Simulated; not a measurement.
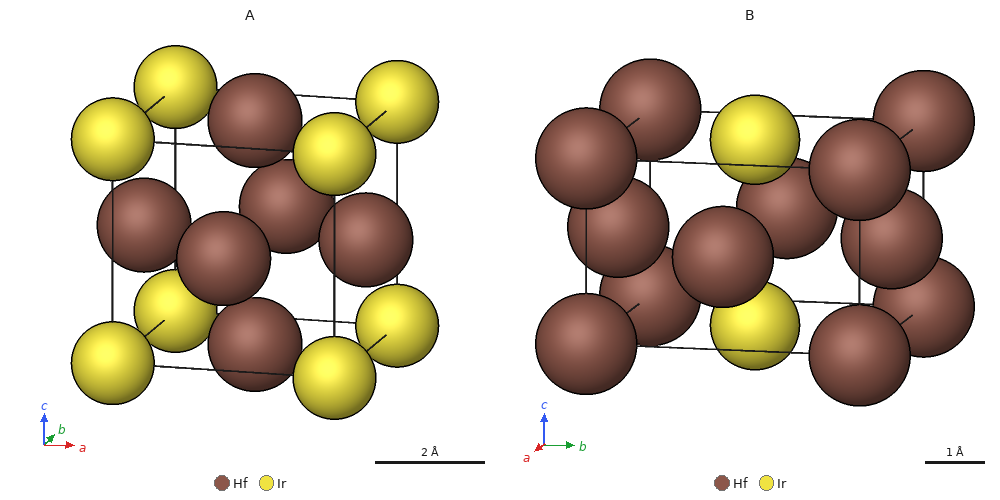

Two structures of Hf3Ir, each relaxed to rest (conventional cells in solid outline, small ones repeated, not to one scale). Method: DFT PBEsol, scalar-relativistic, plane waves, PAW, without spin polarisation.

What are the two structures?

A: Cu₃Au (L1₂) type, Pm-3m. B: 4 atoms a cell on a primitive tetragonal lattice, P4/mmm.

Which form lies lower?

B is lower, by 76 meV/atom at this level of theory (energies at zero smearing). Volumes: A 18.9, B 18.5 Å³/atom.

Cost: of two timed runs behind this (PBEsol cell relaxation), the shorter needed 1.9 min of wall time and the longer 12 min, on one thread of Intel Xeon 6975P-C (Granite Rapids). Shared hosts; development build.
